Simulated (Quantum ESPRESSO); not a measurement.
# Simulated XPS, UPS and emission spectra of TiCo, part 8 of 15

What would valence photoemission of TiCo look like, and what sets its shape?

Quantum ESPRESSO 7.5; DFT, PBEsol, plane waves, ultrasoft GBRV pseudopotentials, scalar-relativistic (the session's first sound run).

So far. Step 5 (The base run: bands): Of the bands kept, 5 cross the Fermi level on this path, both spins counted. Step 6 (With LDA: self-consistent run): The run ends at a pressure of -15.46 GPa.

**9. With LDA: bands**

Level of this step: DFT, LDA, plane waves, ultrasoft GBRV pseudopotentials, scalar-relativistic (Quantum ESPRESSO).

The bands are solved at chosen points on the fixed potential.

Contents of bands.in:

```
&control
  calculation = 'bands'
  prefix = 'pes'
  outdir = './tmp'
  pseudo_dir = './pp'
  verbosity = 'high'
/
&system
  ibrav = 0
  nat = 2
  ntyp = 2
  ecutwfc = 40.0
  ecutrho = 200.0
  occupations = 'smearing'
  nbnd = 24
  smearing = 'fd'
  degauss = 0.00367
  nspin = 2
  starting_magnetization(1) = 0.118
  starting_magnetization(2) = 0.083
/
&electrons
  conv_thr = 1.2e-08
  mixing_beta = 0.3
  electron_maxstep = 120
  diago_full_acc = .true.
/
ATOMIC_SPECIES
Co 58.9332 co_lda_v1.2.uspp.F.UPF
Ti 47.8670 ti_lda_v1.4.uspp.F.UPF
CELL_PARAMETERS angstrom
 2.986110990 0.000000000 0.000000000
 0.000000000 2.986110990 0.000000000
 0.000000000 0.000000000 2.986110990
ATOMIC_POSITIONS crystal
Co 0.500000000 0.500000000 0.500000000
Ti 0.000000000 0.000000000 0.000000000
K_POINTS crystal
92
 0.00000000 0.00000000 0.00000000 1
 0.00000000 0.03333333 0.00000000 1
 0.00000000 0.06666667 0.00000000 1
 0.00000000 0.10000000 0.00000000 1
 0.00000000 0.13333333 0.00000000 1
 0.00000000 0.16666667 0.00000000 1
 ! [... 84 more points ...]
 0.50000000 0.50000000 0.03333333 1
 0.50000000 0.50000000 0.00000000 1
```

The run is started by

```bash
> OMP_NUM_THREADS=1 mpirun -n 4 pw.x -nk 4 -in bands.in > bands.out
```

What it wrote:

```text
[banner, memory and clock lines left out]
Program PWSCF v.7.5 starts

          URL

     Atomic positions and unit cell read from directory:
     ./tmp/pes.save/

     Message from routine setup:
     using ibrav=0 with symmetry is DISCOURAGED, use correct ibrav instead

     G-vector sticks info

     bravais-lattice index     =            0
     lattice parameter (alat)  =       5.6429  a.u.
     unit-cell volume          =     179.6861 (a.u.)^3
     number of atoms/cell      =            2
     number of atomic types    =            2
     number of electrons       =        29.00
     number of Kohn-Sham states=           24
     kinetic-energy cutoff     =      40.0000  Ry
     charge density cutoff     =     200.0000  Ry
     Exchange-correlation=  SLA  PZ   NOGX NOGC
                           (   1   1   0   0   0   0   0)

     celldm(1)=   5.642932  celldm(2)=   0.000000  celldm(3)=   0.000000
     celldm(4)=   0.000000  celldm(5)=   0.000000  celldm(6)=   0.000000

     crystal axes: (cart. coord. in units of alat)
               a(1) = (   1.000000   0.000000   0.000000 )
               a(2) = (   0.000000   1.000000   0.000000 )
               a(3) = (   0.000000   0.000000   1.000000 )

     reciprocal axes: (cart. coord. in units 2 pi/alat)
               b(1) = (  1.000000  0.000000  0.000000 )
               b(2) = (  0.000000  1.000000  0.000000 )
               b(3) = (  0.000000  0.000000  1.000000 )

     PseudoPot. # 1 for Co read from file:
     ./pp/co_lda_v1.2.uspp.F.UPF
     Pseudo is Ultrasoft + core correction, Zval = 17.0
     Generated by new atomic code, or converted to UPF format
     Using radial grid of  863 points,  6 beta functions with:
                l(1) =   0
                l(2) =   0
                l(3) =   1
                l(4) =   1
                l(5) =   2
                l(6) =   2
     Q(r) pseudized with  8 coefficients,  rinner =    1.200   1.200   1.200
                                                       1.200   1.200

     PseudoPot. # 2 for Ti read from file:
     ./pp/ti_lda_v1.4.uspp.F.UPF
     Pseudo is Ultrasoft + core correction, Zval = 12.0
     Generated by new atomic code, or converted to UPF format
     Using radial grid of  851 points,  6 beta functions with:
                l(1) =   0
                l(2) =   0
                l(3) =   1
                l(4) =   1
                l(5) =   2
                l(6) =   2
     Q(r) pseudized with  6 coefficients,  rinner =    1.000   1.000   1.000
                                                       1.000   1.000

     atomic species   valence    mass     pseudopotential
     Co               17.00    58.93320     Co( 1.00)
     Ti               12.00    47.86700     Ti( 1.00)

     Starting magnetic structure
     atomic species   magnetization
     Co              0.118
     Ti              0.083

     48 Sym. Ops., with inversion, found

                                    s                        frac. trans.

      isym =  1     identity

 cryst.   s( 1) = (     1          0          0      )
                  (     0          1          0      )
                  (     0          0          1      )

 cart.    s( 1) = (  1.0000000  0.0000000  0.0000000 )
                  (  0.0000000  1.0000000  0.0000000 )
                  (  0.0000000  0.0000000  1.0000000 )

      isym =  2     180 deg rotation - cart. axis [0,0,1]

 cryst.   s( 2) = (    -1          0          0      )
                  (     0         -1          0      )
                  (     0          0          1      )

 cart.    s( 2) = ( -1.0000000  0.0000000  0.0000000 )
                  (  0.0000000 -1.0000000  0.0000000 )
                  (  0.0000000  0.0000000  1.0000000 )

      isym =  3     180 deg rotation - cart. axis [0,1,0]

 cryst.   s( 3) = (    -1          0          0      )
                  (     0          1          0      )
                  (     0          0         -1      )

 cart.    s( 3) = ( -1.0000000  0.0000000  0.0000000 )
                  (  0.0000000  1.0000000  0.0000000 )
                  (  0.0000000  0.0000000 -1.0000000 )

      isym =  4     180 deg rotation - cart. axis [1,0,0]

 cryst.   s( 4) = (     1          0          0      )
                  (     0         -1          0      )
                  (     0          0         -1      )

 cart.    s( 4) = (  1.0000000  0.0000000  0.0000000 )
                  (  0.0000000 -1.0000000  0.0000000 )
                  (  0.0000000  0.0000000 -1.0000000 )

      isym =  5     180 deg rotation - cart. axis [1,1,0]

 cryst.   s( 5) = (     0          1          0      )
[...]
cart.    s( 5) = (  0.0000000  1.0000000  0.0000000 )
[...]
isym =  6     180 deg rotation - cart. axis [1,-1,0]

 cryst.   s( 6) = (     0         -1          0      )
[...]
cart.    s( 6) = (  0.0000000 -1.0000000  0.0000000 )
[...]
isym =  7      90 deg rotation - cart. axis [0,0,-1]

 cryst.   s( 7) = (     0         -1          0      )
[...]
cart.    s( 7) = (  0.0000000  1.0000000  0.0000000 )
[...]
isym =  8      90 deg rotation - cart. axis [0,0,1]

 cryst.   s( 8) = (     0          1          0      )
[...]
cart.    s( 8) = (  0.0000000 -1.0000000  0.0000000 )
[...]
isym =  9     180 deg rotation - cart. axis [1,0,1]

 cryst.   s( 9) = (     0          0          1      )
[...]
cart.    s( 9) = (  0.0000000  0.0000000  1.0000000 )
[...]
isym = 10     180 deg rotation - cart. axis [-1,0,1]

 cryst.   s(10) = (     0          0         -1      )
[...]
cart.    s(10) = (  0.0000000  0.0000000 -1.0000000 )
[...]
isym = 11      90 deg rotation - cart. axis [0,1,0]

 cryst.   s(11) = (     0          0         -1      )
[...]
cart.    s(11) = (  0.0000000  0.0000000  1.0000000 )
[...]
isym = 12      90 deg rotation - cart. axis [0,-1,0]

 cryst.   s(12) = (     0          0          1      )
[...]
cart.    s(12) = (  0.0000000  0.0000000 -1.0000000 )
[...]
isym = 13     180 deg rotation - cart. axis [0,1,1]

 cryst.   s(13) = (    -1          0          0      )
[...]
cart.    s(13) = ( -1.0000000  0.0000000  0.0000000 )
[...]
isym = 14     180 deg rotation - cart. axis [0,1,-1]

 cryst.   s(14) = (    -1          0          0      )
[...]
cart.    s(14) = ( -1.0000000  0.0000000  0.0000000 )
[...]
k(    6) = (   0.0000000   0.1666667   0.0000000), wk =   0.0108696
        k(    7) = (   0.0000000   0.2000000   0.0000000), wk =   0.0108696
        k(    8) = (   0.0000000   0.2333333   0.0000000), wk =   0.0108696
        k(    9) = (   0.0000000   0.2666667   0.0000000), wk =   0.0108696
        k(   10) = (   0.0000000   0.3000000   0.0000000), wk =   0.0108696
        k(   11) = (   0.0000000   0.3333333   0.0000000), wk =   0.0108696
        k(   12) = (   0.0000000   0.3666667   0.0000000), wk =   0.0108696
        k(   13) = (   0.0000000   0.4000000   0.0000000), wk =   0.0108696
        k(   14) = (   0.0000000   0.4333333   0.0000000), wk =   0.0108696
        k(   15) = (   0.0000000   0.4666667   0.0000000), wk =   0.0108696
        k(   16) = (   0.0000000   0.5000000   0.0000000), wk =   0.0108696
[...]
cryst. coord.
[...]
k(   85) = (   0.5000000   0.5000000   0.2333333), wk =   0.0108696
        k(   86) = (   0.5000000   0.5000000   0.2000000), wk =   0.0108696
        k(   87) = (   0.5000000   0.5000000   0.1666667), wk =   0.0108696
        k(   88) = (   0.5000000   0.5000000   0.1333333), wk =   0.0108696
        k(   89) = (   0.5000000   0.5000000   0.1000000), wk =   0.0108696
        k(   90) = (   0.5000000   0.5000000   0.0666667), wk =   0.0108696
        k(   91) = (   0.5000000   0.5000000   0.0333333), wk =   0.0108696
        k(   92) = (   0.5000000   0.5000000   0.0000000), wk =   0.0108696

     Dense  grid:     8601 G-vectors     FFT dimensions: (  25,  25,  25)

     Smooth grid:     6187 G-vectors     FFT dimensions: (  24,  24,  24)

     Dynamical RAM for                 wfc:       0.28 MB

     Dynamical RAM for     wfc (w. buffer):       0.28 MB

     Dynamical RAM for           str. fact:       0.26 MB

     Dynamical RAM for           local pot:       0.00 MB

     Dynamical RAM for          nlocal pot:       0.42 MB

     Dynamical RAM for                qrad:       2.27 MB

     Dynamical RAM for          rho,v,vnew:       1.50 MB

     Dynamical RAM for           G-vectors:       0.54 MB

     Dynamical RAM for          h,s,v(r/c):       0.11 MB

     Dynamical RAM for          <psi|beta>:       0.01 MB

     Dynamical RAM for                 psi:       0.56 MB

     Dynamical RAM for                hpsi:       0.56 MB

     Dynamical RAM for                spsi:       0.56 MB

     Dynamical RAM for      wfcinit/wfcrot:       0.58 MB

     Dynamical RAM for           addusdens:       6.36 MB

     Check: negative core charge=   -0.000039
     Generating pointlists ...
     new r_m :   0.3572 (alat units)  2.0159 (a.u.) for type    1
     new r_m :   0.3572 (alat units)  2.0159 (a.u.) for type    2

     The potential is recalculated from file :
     ./tmp/pes.save/charge-density

     negative rho (up, down):  7.873E-04 7.874E-04
     Starting wfcs are   23 randomized atomic wfcs +    1 random wfcs

     Band Structure Calculation
     Davidson diagonalization with overlap

     Computing kpt #:     1  of    46 on this pool

     Computing kpt #:     2  of    46 on this pool

     Computing kpt #:     3  of    46 on this pool

     Computing kpt #:     4  of    46 on this pool

     Computing kpt #:     5  of    46 on this pool

     Computing kpt #:     6  of    46 on this pool

     Computing kpt #:     7  of    46 on this pool

     Computing kpt #:     8  of    46 on this pool

     Computing kpt #:     9  of    46 on this pool

     Computing kpt #:    10  of    46 on this pool

     Computing kpt #:    11  of    46 on this pool

     Computing kpt #:    12  of    46 on this pool

     Computing kpt #:    13  of    46 on this pool

     Computing kpt #:    14  of    46 on this pool

     Computing kpt #:    15  of    46 on this pool

     Computing kpt #:    16  of    46 on this pool

[...]
Computing kpt #:    39  of    46 on this pool

     Computing kpt #:    40  of    46 on this pool

     Computing kpt #:    41  of    46 on this pool

     Computing kpt #:    42  of    46 on this pool

     Computing kpt #:    43  of    46 on this pool

     Computing kpt #:    44  of    46 on this pool

     Computing kpt #:    45  of    46 on this pool

     Computing kpt #:    46  of    46 on this pool

     ethr =  4.14E-11,  avg # of iterations = 16.3

     End of band structure calculation

 ------ SPIN UP ------------

          k = 0.0000 0.0000 0.0000 (   751 PWs)   bands (ev):

   -78.0177 -41.7163 -41.7163 -41.7163 -40.3967 -16.8041 -16.8041 -16.8041
     8.5333  12.4150  12.4150  14.7280  14.7280  14.7280  16.9482  16.9482
    18.9004  18.9004  18.9004  25.0916  25.0916  25.0916  31.7334  31.7334

          k = 0.0000 0.0333 0.0000 (   747 PWs)   bands (ev):

   -78.0177 -41.7168 -41.7163 -41.7163 -40.3962 -16.8075 -16.8038 -16.8038
     8.5555  12.4250  12.4254  14.7264  14.7264  14.7321  16.9367  16.9528
    18.8682  18.8682  18.8953  24.9777  25.1457  25.1457  31.7226  31.8101

          k = 0.0000 0.0667 0.0000 (   747 PWs)   bands (ev):

   -78.0176 -41.7181 -41.7162 -41.7162 -40.3945 -16.8178 -16.8031 -16.8031
     8.6219  12.4547  12.4561  14.7219  14.7219  14.7443  16.9024  16.9662
    18.7753  18.7753  18.8801  24.6605  25.3038  25.3038  31.6903  32.0070

          k = 0.0000 0.1000 0.0000 (   759 PWs)   bands (ev):

   -78.0176 -41.7202 -41.7161 -41.7161 -40.3919 -16.8343 -16.8020 -16.8020
     8.7317  12.5038  12.5053  14.7149  14.7149  14.7643  16.8456  16.9865
    18.6320  18.6320  18.8553  24.1964  25.5562  25.5562  31.6371  32.2484

          k = 0.0000 0.1333 0.0000 (   759 PWs)   bands (ev):

   -78.0175 -41.7231 -41.7160 -41.7160 -40.3883 -16.8564 -16.8005 -16.8005
     8.8835  12.5700  12.5718  14.7059  14.7059  14.7915  16.7673  17.0109
    18.4514  18.4514  18.8216  23.6447  25.8895  25.8895  31.5637  32.4642

          k = 0.0000 0.1667 0.0000 (   759 PWs)   bands (ev):

   -78.0173 -41.7265 -41.7158 -41.7158 -40.3840 -16.8829 -16.7986 -16.7986
[...]
k = 0.0000 0.2000 0.0000 (   771 PWs)   bands (ev):

[...]
k = 0.0000 0.2333 0.0000 (   767 PWs)   bands (ev):

[...]
k = 0.0000 0.2667 0.0000 (   767 PWs)   bands (ev):

[...]
k = 0.0000 0.3000 0.0000 (   775 PWs)   bands (ev):

[...]
k = 0.0000 0.3333 0.0000 (   784 PWs)   bands (ev):

[...]
k = 0.0000 0.3667 0.0000 (   784 PWs)   bands (ev):

[...]
k = 0.0000 0.4000 0.0000 (   776 PWs)   bands (ev):

[...]
k = 0.0000 0.4333 0.0000 (   780 PWs)   bands (ev):

[...]
k = 0.0000 0.4667 0.0000 (   780 PWs)   bands (ev):

[...]
k = 0.0000 0.5000 0.0000 (   804 PWs)   bands (ev):

[...]
k = 0.0333 0.0333 0.0333 (   748 PWs)   bands (ev):

[...]
k = 0.0667 0.0667 0.0667 (   757 PWs)   bands (ev):

[...]
k = 0.1000 0.1000 0.1000 (   766 PWs)   bands (ev):

[...]
k = 0.1333 0.1333 0.1333 (   772 PWs)   bands (ev):

[...]
k = 0.1667 0.1667 0.1667 (   772 PWs)   bands (ev):

[...]
17.3840  18.1454  18.1454  24.4662  24.4662  25.4911  33.6218  33.6218

          k = 0.2000 0.2000 0.2000 (   763 PWs)   bands (ev):

   -78.0161 -41.7304 -41.7232 -41.7232 -40.3555 -16.8999 -16.8867 -16.8867
    10.6580  13.3059  13.3059  14.2664  14.2664  14.5409  16.9248  16.9248
    17.5084  17.9176  17.9176  24.2934  24.2934  25.4940  32.9160  32.9160

          k = 0.2333 0.2333 0.2333 (   763 PWs)   bands (ev):

   -78.0156 -41.7319 -41.7252 -41.7252 -40.3464 -16.9228 -16.9107 -16.9107
    11.2924  13.5281  13.5281  14.1251  14.1251  14.1807  16.9209  16.9209
    17.7706  17.7706  17.8749  24.1440  24.1440  25.4469  31.9296  31.9296

          k = 0.2667 0.2667 0.2667 (   763 PWs)   bands (ev):

   -78.0152 -41.7328 -41.7273 -41.7273 -40.3380 -16.9447 -16.9350 -16.9350
[... further rows ...]
```

Elapsed: 6.1 s, on 4 MPI ranks of Arm Neoverse V1, shared host.

Electronic bands along the path, in eV, zero at the Fermi level; # counts the bands kept:

```
    point  up #6  up #7  up #8  up #9  down #6  down #7  down #8  down #9
        Γ  -1.44   0.78   0.78   2.73    -1.44     0.78     0.78     2.73
        X  -1.01  -0.80   0.11   0.63    -1.01    -0.80     0.11     0.63
        M  -0.15   0.69   0.69   1.23    -0.15     0.69     0.69     1.23
        Γ  -1.44   0.78   0.78   2.73    -1.44     0.78     0.78     2.73
        R  -2.09  -0.55  -0.55   3.12    -2.09    -0.56    -0.56     3.12
        X  -1.01  -0.80   0.11   0.63    -1.01    -0.80     0.11     0.63
jump to R  -2.09  -0.55  -0.55   3.12    -2.09    -0.56    -0.56     3.12
        M  -0.15   0.69   0.69   1.23    -0.15     0.69     0.69     1.23
```

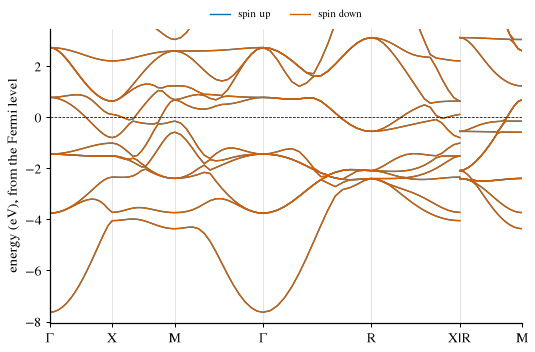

Electronic bands along the path; the two colours are the two spins.

Of the bands kept, 4 cross the Fermi level on this path, both spins counted.

(Part 8 of 15 ends here.)

[Logs are printed without paths, hosts, clocks, repeated set-up lines and the standing remarks that a program may print on its own settings, such as how far it seeks lower states.]

[Hosts, paths, dates, database ids (printed as entryN), source tags and the programs' standing remarks are cut or masked in the printed files.]

[Maps of the electrostatic potential energy from the unnamed code leave out the sawtooth potential of an applied field or a dipole correction, so their vacuum need not be flat; work functions include it.]

[Peak lists hold at most the 14 tallest peaks of each spectrum; further lines can be left out.]
